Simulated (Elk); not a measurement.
# SrCa: spectra and momentum densities in Elk

What do optics, loss spectra, masses and momentum densities look like from an all-electron calculation? Runs: reference run (Elk).

Computed with Elk 11.2.3 (patched build) (DFT PBEsol, all-electron APW+lo, scalar-relativistic unless said, unless a step's input says otherwise).

3 further runs of the same task are left out: 3 set aside as unsound or not needed.

### Step 1. The system as given

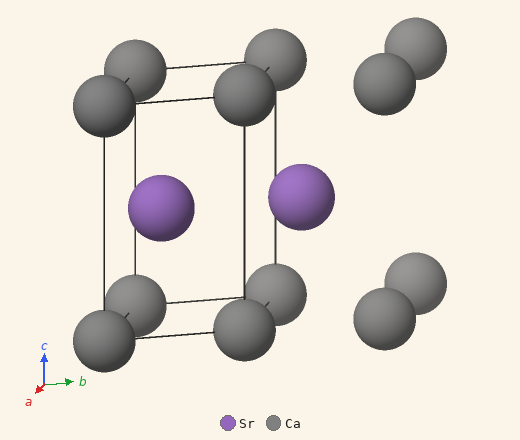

Start, viewed slightly off an axis; strontium purple, calcium grey. 1×2×1 cells are drawn. Atoms on the faces are drawn again on the opposite ones.

Structure file:

```xyz
2
Lattice="4.1283 0.0000 0.0000 -2.0642 3.5752 0.0000 0.0000 0.0000 6.7887" Properties=species:S:1:pos:R:3 pbc="T T T"
Sr    2.0642    1.1917    3.3944
Ca    0.0000    0.0000    0.0000
```

Cartesian axes are those of the input's lattice vectors. The structure goes back to a database entry.

### Step 2. Reference run, ground state, Elk

Input file elk.in:

```
tasks
  0

xctype
  22

rgkmax
  7.5

gmaxvr
  14.0

lmaxapw
  9

lmaxo
  7

lmaxi
  2

nrmtscf
  1.5

lradstp
  4

nempty
  5

epspot
  1e-06

epsengy
  0.0001

maxscl
  150

swidth
  0.002

sppath
  './'

avec
  7.80142768634 0.00000000000 0.00000000000
  -3.90071384317 6.75623456216 0.00000000000
  0.00000000000 0.00000000000 12.82886893110

atoms
  2
  'Sr.in'
  1
  0.666666666667 0.333333333333 0.500000000000   0.000 0.000 0.000
  'Ca.in'
  1
  0.000000000000 0.000000000000 0.000000000000   0.000 0.000 0.000

ngridk
  8 8 4
```

The species files are Elk's own, with muffin-tin radii of Sr 2.6, Ca 2.4 bohr and local orbitals added for Sr d, Ca d.

Launch:

```
$ OMP_NUM_THREADS=1 elk
```

Standard output:

```text
┌─────────────────────────────────┐
│ Elk code version 11.2.3 started │
└─────────────────────────────────┘

Info(readinput): the functional depends on the density's gradient
 twice the muffin-tin radial points are taken where nrmtscf is not given

┌──────────────────┐
│ Current task : 0 │
└──────────────────┘

Info(findsymcrys): atomic basis shift (lattice) :
  0.3333333333      0.6666666667      0.5000000000
See GEOMETRY.OUT for new atomic positions

┌──────────────────┐
│ Elk code stopped │
└──────────────────┘
```

INFO.OUT:

```text
┌─────────────────────────┐
│ Elk code version 11.2.3 │
└─────────────────────────┘

All units are atomic (Hartree, Bohr, etc.)

┌─────────────────────────────────────────────────┐
│ Ground-state run starting from atomic densities │
└─────────────────────────────────────────────────┘

Lattice vectors :
   7.801427686       0.000000000       0.000000000
  -3.900713843       6.756234562       0.000000000
   0.000000000       0.000000000       12.82886893

Reciprocal lattice vectors :
  0.8053891621      0.4649916495      -0.000000000
   0.000000000      0.9299832990       0.000000000
   0.000000000      -0.000000000      0.4897692338

Unit cell volume      :    676.1875563
Brillouin zone volume :   0.3668364068

Muffin-tin inner radius fraction :   0.1000000000E-01

Nuclei treated as point charges

Species : 1 (Sr)
 parameters loaded from : Sr.in
 name : strontium
 nuclear charge    :   -38.00000000
 electronic charge :    38.00000000
 atomic mass :    159721.4892
 muffin-tin radius :    2.600000000
 number of radial points in muffin-tin :    897
 inner part over the whole radius :   0.9487765525E-02
 number on inner part of muffin-tin    :    641
 approximate nuclear radius :   0.8067967193E-04
 number of mesh points to nuclear radius :    326
 atomic positions (lattice), magnetic fields (Cartesian) :
  1 :   0.00000000  0.00000000  0.00000000    0.00000000  0.00000000  0.00000000

Species : 2 (Ca)
 parameters loaded from : Ca.in
 name : calcium
 nuclear charge    :   -20.00000000
 electronic charge :    20.00000000
 atomic mass :    73057.72475
 muffin-tin radius :    2.400000000
 number of radial points in muffin-tin :    749
 inner part over the whole radius :   0.9308638055E-02
 number on inner part of muffin-tin    :    529
 approximate nuclear radius :   0.6614485811E-04
 number of mesh points to nuclear radius :    255
 atomic positions (lattice), magnetic fields (Cartesian) :
  1 :   0.33333333  0.66666667  0.50000000    0.00000000  0.00000000  0.00000000

Total number of atoms per unit cell :    2
Total muffin-tin volume :    131.5280124
 ratio of muffin-tin to unit cell volume :   0.1945140978

Spin treatment :
 spin-unpolarised

Number of Bravais lattice symmetries :   24
Number of crystal symmetries         :   12
Crystal has no inversion symmetry
Complex Hermitian eigensolver will be used

k-point grid :      8     8     4
k-point offset :    0.000000000       0.000000000       0.000000000
k-point set is reduced with full crystal symmetry group
Total number of k-points :       45

Muffin-tin radius times maximum |G+k| :    7.500000000
 using average radius
Maximum |G+k| for APW functions       :    3.000000000
Maximum (1/2)|G+k|²                   :    4.500000000
Maximum |G| for potential and density :    14.00000000
Constant for pseudocharge density :    9
 order of it for each species :   16  16
 order of it for pair densities of each species (exact exchange by exxq0 0: 17) :   12  10
Radial integration step length :    4

G-vector grid sizes :     35    35    60
Number of G-vectors :    31347

Maximum angular momentum used for
 APW functions            :    9
 outer part of muffin-tin :    7
 inner part of muffin-tin :    2

Total nuclear charge    :   -58.00000000
Total core charge       :    38.00000000
Total valence charge    :    20.00000000
Total excess charge     :    0.000000000
Total electronic charge :    58.00000000

Effective Wigner radius, rₛ :    1.406641816

Number of empty states         :     10
Total number of valence states :     21
Total number of core states    :     38

Third-order local-orbitals added for an l without core states : T
Total number of local-orbitals :     31

Exchange-correlation functional :     22     0     0
 PBEsol, Phys. Rev. Lett. 100, 136406 (2008)
 gradient requirement :    1
 generalised gradient approximation (GGA)

Smearing type :    3
 Fermi-Dirac
Smearing width :   0.2000000000E-02
Effective electronic temperature (K) :    631.5500496

Mixing type :    3
 Broyden mixing, J. Phys. A: Math. Gen. 17, L317 (1984)

Kohn-Sham potential initialised from atomic data

┌──────────────────────────────┐
│ Self-consistent loop started │
└──────────────────────────────┘

┌─────────────────┐
│ Loop number : 1 │
└─────────────────┘

Energies :
 Fermi                       :     0.67214867445090E-01
 sum of occupied eigenvalues :     -2277.6474480146
 electron kinetic            :      3957.5153639276
 core electron kinetic       :      3865.9487251847
 Coulomb                     :     -7676.7285642253
 Coulomb potential           :     -6051.4298038539
 nuclear-nuclear             :     -361.28194079908
 electron-nuclear            :     -8584.3729881712
 Hartree                     :      1268.9263647450
 Madelung                    :     -4651.0136622983
 xc potential                :     -183.73300808835
 exchange                    :     -135.39250321273
 correlation                 :     -3.0845837906275
 electron entropic           :    -0.81110841016464E-03
 total energy                :     -3857.6910984094

Density of states at Fermi energy :    58.79287601
 (states/Hartree/unit cell)

Estimated indirect band gap :   0.2200169182E-02
 from k-point 45 to k-point 13
Estimated direct band gap   :   0.7094231527E-02
 at k-point 45

Charges :
 core                        :    38.00000000
 valence                     :    20.00000000
 interstitial                :    4.039016935
 muffin-tins (core leakage)
  species : 1 (Sr)
   atom 1                    :    35.89836359     (  0.2792450685E-04)
  species : 2 (Ca)
   atom 1                    :    18.06261948     ( -0.7292607869E-06)
 total in muffin-tins        :    53.96098306
 total calculated charge     :    58.00001096
 total charge                :    58.00000000
 error                       :   0.1095740770E-04

[... loops left out ...]

┌──────────────────┐
│ Loop number : 13 │
└──────────────────┘

Energies :
 Fermi                       :     0.11181954649410
 sum of occupied eigenvalues :     -2275.2484526098
 electron kinetic            :      3957.5574459033
 core electron kinetic       :      3865.8395978034
 Coulomb                     :     -7676.5673779529
 Coulomb potential           :     -6051.1998862019
 nuclear-nuclear             :     -361.28194079908
 electron-nuclear            :     -8584.2721621839
 Hartree                     :      1268.9867250301
 Madelung                    :     -4650.9674348520
 xc potential                :     -181.60601231120
 exchange                    :     -135.39023841119
 correlation                 :     -3.0847890143221
 electron entropic           :    -0.83231318021755E-03
 total energy                :     -3857.4857917884

Density of states at Fermi energy :    60.15677120
 (states/Hartree/unit cell)

Estimated indirect band gap :   0.1779172114E-02
 from k-point 45 to k-point 10
Estimated direct band gap   :   0.6516442602E-02
 at k-point 45

Charges :
 core                        :    38.00000000
 valence                     :    20.00000000
 interstitial                :    4.031788396
 muffin-tins (core leakage)
  species : 1 (Sr)
   atom 1                    :    35.90923339     (  0.2750381500E-04)
  species : 2 (Ca)
   atom 1                    :    18.05897821     ( -0.7292862563E-06)
 total in muffin-tins        :    53.96821160
 total calculated charge     :    57.99996578
 total charge                :    58.00000000
 error                       :   0.3421765433E-04

┌──────────────────────────────┐
│ Self-consistent loop stopped │
└──────────────────────────────┘

Wrote STATE.OUT
```

It took 44 s on 1 thread of Arm Neoverse V1, shared host; peak memory 0.1 GiB.

No gap on this mesh.

### Step 3. Reference run, fine mesh, Elk

Edit elk.in of step 2 so:

```diff
@@ -1,3 +1,4 @@
 tasks
-  0
+  1
+  120
 
@@ -28,3 +29,3 @@
 nempty
-  5
+  27
 
@@ -37,3 +38,3 @@
 maxscl
-  150
+  1
 
@@ -41,2 +42,8 @@
   0.002
+
+lorbcnd
+  .true.
+
+nxlo
+  3
 
@@ -60,2 +67,2 @@
 ngridk
-  8 8 4
+  12 12 8
```

Launch:

```
$ OMP_NUM_THREADS=1 elk
```

The terminal shows:

```text
┌─────────────────────────────────┐
│ Elk code version 11.2.3 started │
└─────────────────────────────────┘

Info(readinput): the functional depends on the density's gradient
 twice the muffin-tin radial points are taken where nrmtscf is not given

┌──────────────────┐
│ Current task : 1 │
└──────────────────┘

Info(findsymcrys): atomic basis shift (lattice) :
  0.3333333333      0.6666666667      0.5000000000
See GEOMETRY.OUT for new atomic positions

┌────────────────────┐
│ Current task : 120 │
└────────────────────┘

Info(writepmat):
 momentum matrix elements written to file PMAT.OUT

┌──────────────────┐
│ Elk code stopped │
└──────────────────┘
```

INFO.OUT:

```text
┌─────────────────────────┐
│ Elk code version 11.2.3 │
└─────────────────────────┘

All units are atomic (Hartree, Bohr, etc.)

┌──────────────────────────────────────────┐
│ Ground-state run resuming from STATE.OUT │
└──────────────────────────────────────────┘

Lattice vectors :
   7.801427686       0.000000000       0.000000000
  -3.900713843       6.756234562       0.000000000
   0.000000000       0.000000000       12.82886893

Reciprocal lattice vectors :
  0.8053891621      0.4649916495      -0.000000000
   0.000000000      0.9299832990       0.000000000
   0.000000000      -0.000000000      0.4897692338

Unit cell volume      :    676.1875563
Brillouin zone volume :   0.3668364068

Muffin-tin inner radius fraction :   0.1000000000E-01

Nuclei treated as point charges

Species : 1 (Sr)
 parameters loaded from : Sr.in
 name : strontium
 nuclear charge    :   -38.00000000
 electronic charge :    38.00000000
 atomic mass :    159721.4892
 muffin-tin radius :    2.600000000
 number of radial points in muffin-tin :    897
 inner part over the whole radius :   0.9487765525E-02
 number on inner part of muffin-tin    :    641
 approximate nuclear radius :   0.8067967193E-04
 number of mesh points to nuclear radius :    326
 atomic positions (lattice), magnetic fields (Cartesian) :
  1 :   0.00000000  0.00000000  0.00000000    0.00000000  0.00000000  0.00000000

Species : 2 (Ca)
 parameters loaded from : Ca.in
 name : calcium
 nuclear charge    :   -20.00000000
 electronic charge :    20.00000000
 atomic mass :    73057.72475
 muffin-tin radius :    2.400000000
 number of radial points in muffin-tin :    749
 inner part over the whole radius :   0.9308638055E-02
 number on inner part of muffin-tin    :    529
 approximate nuclear radius :   0.6614485811E-04
 number of mesh points to nuclear radius :    255
 atomic positions (lattice), magnetic fields (Cartesian) :
  1 :   0.33333333  0.66666667  0.50000000    0.00000000  0.00000000  0.00000000

Total number of atoms per unit cell :    2
Total muffin-tin volume :    131.5280124
 ratio of muffin-tin to unit cell volume :   0.1945140978

Spin treatment :
 spin-unpolarised

Number of Bravais lattice symmetries :   24
Number of crystal symmetries         :   12
Crystal has no inversion symmetry
Complex Hermitian eigensolver will be used

k-point grid :     12    12     8
k-point offset :    0.000000000       0.000000000       0.000000000
k-point set is reduced with full crystal symmetry group
Total number of k-points :      155

Muffin-tin radius times maximum |G+k| :    7.500000000
 using average radius
Maximum |G+k| for APW functions       :    3.000000000
Maximum (1/2)|G+k|²                   :    4.500000000
Maximum |G| for potential and density :    14.00000000
Constant for pseudocharge density :    9
 order of it for each species :   16  16
 order of it for pair densities of each species (exact exchange by exxq0 0: 17) :   12  10
Radial integration step length :    4

G-vector grid sizes :     35    35    60
Number of G-vectors :    31347

Maximum angular momentum used for
 APW functions            :    9
 outer part of muffin-tin :    7
 inner part of muffin-tin :    2

Total nuclear charge    :   -58.00000000
Total core charge       :    38.00000000
Total valence charge    :    20.00000000
Total excess charge     :    0.000000000
Total electronic charge :    58.00000000

Effective Wigner radius, rₛ :    1.406641816

Number of empty states         :     54
Total number of valence states :     65
Total number of core states    :     38

Conduction state local-orbitals added automatically
Third-order local-orbitals added for an l without core states : F
Total number of local-orbitals :    208

Exchange-correlation functional :     22     0     0
 PBEsol, Phys. Rev. Lett. 100, 136406 (2008)
 gradient requirement :    1
 generalised gradient approximation (GGA)

Smearing type :    3
 Fermi-Dirac
Smearing width :   0.2000000000E-02
Effective electronic temperature (K) :    631.5500496

Mixing type :    3
 Broyden mixing, J. Phys. A: Math. Gen. 17, L317 (1984)

Potential read in from STATE.OUT

┌──────────────────────────────┐
│ Self-consistent loop started │
└──────────────────────────────┘

┌─────────────────┐
│ Loop number : 1 │
└─────────────────┘

Reached self-consistent loops maximum

Energies :
 Fermi                       :     0.11204535548825
 sum of occupied eigenvalues :     -2275.2483817244
 electron kinetic            :      3957.5362336284
 core electron kinetic       :      3865.8395291721
 Coulomb                     :     -7676.5461912814
 Coulomb potential           :     -6051.1668944534
 nuclear-nuclear             :     -361.28194079908
 electron-nuclear            :     -8584.2633147347
 Hartree                     :      1268.9990642524
 Madelung                    :     -4650.9627440547
 xc potential                :     -181.61772089936
 exchange                    :     -135.39016708816
 correlation                 :     -3.0848140511908
 electron entropic           :    -0.84732182000639E-03
 total energy                :     -3857.4857861142

Density of states at Fermi energy :    59.44026037
 (states/Hartree/unit cell)

Estimated indirect band gap :   0.3832282943E-03
 from k-point 26 to k-point 5
Estimated direct band gap   :   0.2490275502E-02
 at k-point 124

Charges :
 core                        :    38.00000000
 valence                     :    20.00000000
 interstitial                :    4.028842651
 muffin-tins (core leakage)
  species : 1 (Sr)
   atom 1                    :    35.91086019     (  0.2750381079E-04)
  species : 2 (Ca)
   atom 1                    :    18.06029716     ( -0.7292853557E-06)
 total in muffin-tins        :    53.97115735
 total calculated charge     :    57.99996633
 total charge                :    58.00000000
 error                       :   0.3367309410E-04

┌──────────────────────────────┐
│ Self-consistent loop stopped │
└──────────────────────────────┘
```

Wall time 48 s (1 thread of Arm Neoverse V1, shared host); peak memory 0.22 GiB.

No gap on this mesh.

### Step 4. Reference run, optics, Elk

Edit elk.in of step 3 so:

```diff
@@ -1,4 +1,3 @@
 tasks
-  1
-  120
+  121
 
@@ -38,6 +37,6 @@
 maxscl
-  1
+  150
 
 swidth
-  0.002
+  0.005
 
@@ -48,2 +47,5 @@
   3
+
+intraband
+  .true.
 
@@ -68 +70,10 @@
   12 12 8
+
+wplot
+  100 100 0
+  0.007350 0.742336
+
+optcomp
+  1 1
+  2 2
+  3 3
```

Launch:

```
$ OMP_NUM_THREADS=1 elk
```

The terminal shows:

```text
┌─────────────────────────────────┐
│ Elk code version 11.2.3 started │
└─────────────────────────────────┘

Info(readinput): the functional depends on the density's gradient
 twice the muffin-tin radial points are taken where nrmtscf is not given

┌────────────────────┐
│ Current task : 121 │
└────────────────────┘

Info(findsymcrys): atomic basis shift (lattice) :
  0.3333333333      0.6666666667      0.5000000000
See GEOMETRY.OUT for new atomic positions

Info(dielectric):
 dielectric tensor written to EPSILON_ij.OUT
 optical conductivity written to SIGMA_ij.OUT
 plasma frequency written to PLASMA_ij.OUT
 for components
  i = 1, j = 1
  i = 2, j = 2
  i = 3, j = 3

┌──────────────────┐
│ Elk code stopped │
└──────────────────┘
```

It took 13 s on 1 thread of Arm Neoverse V1, shared host; peak memory 0.07 GiB.

Dielectric function (independent particles; smoothed further over energy, so single values depart from the program's file; independent particles, no excitons); n, R and the loss function are for light polarised along x:

| E (eV) | Re εxx | Im εxx | Re εzz | Im εzz | n | R | loss |
| --- | --- | --- | --- | --- | --- | --- | --- |
| 1.0 | -17.53 | 31.72 | -16.73 | 24.52 | 3.06 | 0.718 | 0.024 |
| 1.8 | -9.53 | 7.93 | -8.01 | 9.39 | 1.20 | 0.697 | 0.052 |
| 2.6 | -4.45 | 3.09 | -4.66 | 3.45 | 0.70 | 0.644 | 0.105 |
| 3.4 | -1.48 | 2.04 | -1.89 | 1.81 | 0.72 | 0.419 | 0.320 |
| 4.2 | -0.75 | 2.22 | -0.28 | 1.62 | 0.89 | 0.304 | 0.405 |
| 5.0 | -0.94 | 1.82 | -0.32 | 2.70 | 0.75 | 0.343 | 0.434 |
| 5.8 | -0.75 | 1.10 | -1.25 | 1.33 | 0.54 | 0.367 | 0.620 |
| 6.6 | -0.39 | 0.71 | -0.59 | 0.51 | 0.46 | 0.328 | 1.082 |
| 7.4 | -0.12 | 0.38 | -0.07 | 0.29 | 0.37 | 0.304 | 2.355 |
| 8.2 | 0.20 | 0.24 | 0.23 | 0.22 | 0.50 | 0.130 | 2.473 |
| 9.0 | 0.40 | 0.17 | 0.42 | 0.17 | 0.65 | 0.052 | 0.879 |
| 9.8 | 0.56 | 0.12 | 0.58 | 0.13 | 0.75 | 0.022 | 0.353 |
| 10.6 | 0.69 | 0.08 | 0.69 | 0.09 | 0.83 | 0.009 | 0.169 |
| 11.4 | 0.80 | 0.06 | 0.80 | 0.06 | 0.90 | 0.003 | 0.091 |
| 12.2 | 0.90 | 0.04 | 0.89 | 0.04 | 0.95 | 0.001 | 0.052 |
| 13.0 | 0.98 | 0.04 | 0.98 | 0.03 | 0.99 | 0.000 | 0.038 |
| 13.8 | 1.06 | 0.03 | 1.06 | 0.03 | 1.03 | 0.000 | 0.029 |
| 14.6 | 1.14 | 0.03 | 1.14 | 0.03 | 1.07 | 0.001 | 0.022 |
| 15.4 | 1.22 | 0.03 | 1.22 | 0.04 | 1.10 | 0.002 | 0.019 |
| 16.2 | 1.31 | 0.03 | 1.30 | 0.04 | 1.14 | 0.005 | 0.018 |
| 17.0 | 1.43 | 0.04 | 1.41 | 0.05 | 1.20 | 0.008 | 0.020 |
| 17.8 | 1.65 | 0.10 | 1.60 | 0.08 | 1.29 | 0.016 | 0.035 |
| 18.6 | 1.81 | 0.54 | 1.78 | 0.43 | 1.36 | 0.030 | 0.151 |
| 19.4 | 1.59 | 0.64 | 1.68 | 0.65 | 1.28 | 0.027 | 0.219 |

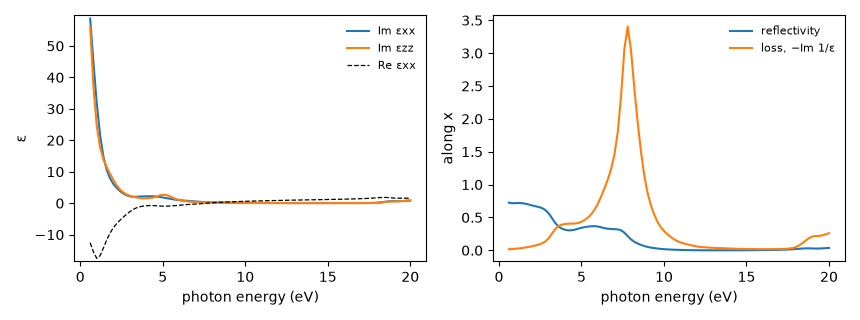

Dielectric function, reflectivity and loss function (independent particles).

### Step 5. Reference run, nesting, Elk

Edit elk.in of step 4 so:

```diff
@@ -1,3 +1,4 @@
 tasks
-  121
+  105
+  10
 
@@ -48,5 +49,2 @@
 
-intraband
-  .true.
-
 sppath
@@ -72,8 +70,3 @@
 wplot
-  100 100 0
-  0.007350 0.742336
-
-optcomp
-  1 1
-  2 2
-  3 3
+  120 100 1
+  -0.3 0.3
```

Launch:

```
$ OMP_NUM_THREADS=1 elk
```

The terminal shows:

```text
┌─────────────────────────────────┐
│ Elk code version 11.2.3 started │
└─────────────────────────────────┘

Info(readinput): the functional depends on the density's gradient
 twice the muffin-tin radial points are taken where nrmtscf is not given

┌────────────────────┐
│ Current task : 105 │
└────────────────────┘

Info(findsymcrys): atomic basis shift (lattice) :
  0.3333333333      0.6666666667      0.5000000000
See GEOMETRY.OUT for new atomic positions

Info(nesting):
 Nesting function N(q) written to NEST3D.OUT for plotting

 Total integrated nesting per unit volume written to NESTING.OUT

┌───────────────────┐
│ Current task : 10 │
└───────────────────┘

Info(writedos):
 Total density of states written to TDOS.OUT

 Partial density of states written to PDOS_Sss_Aaaaa.OUT
 for all species and atoms

 Spin-quantisation axis :    0.000000000       0.000000000       1.000000000

 Eigenvalues of a random matrix symmetrised with the site
 symmetries in the Yₗₘ basis written to ELMIREP.OUT for all
 species and atoms. Degenerate eigenvalues correspond to
 irreducible representations of each site symmetry group

 Interstitial density of states written to IDOS.OUT

 Fermi energy is at zero in plots

 DOS units are states/Hartree/unit cell

┌──────────────────┐
│ Elk code stopped │
└──────────────────┘
```

Wall time 19 s (1 thread of Arm Neoverse V1, shared host); peak memory 0.12 GiB.

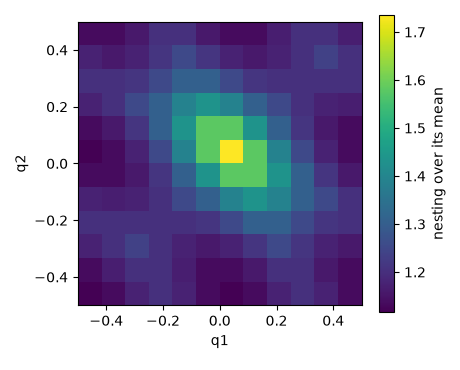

Nesting function in the plane q3 = 0, over its mean, cut off at 3.

(Continued in part 2 of 2.)
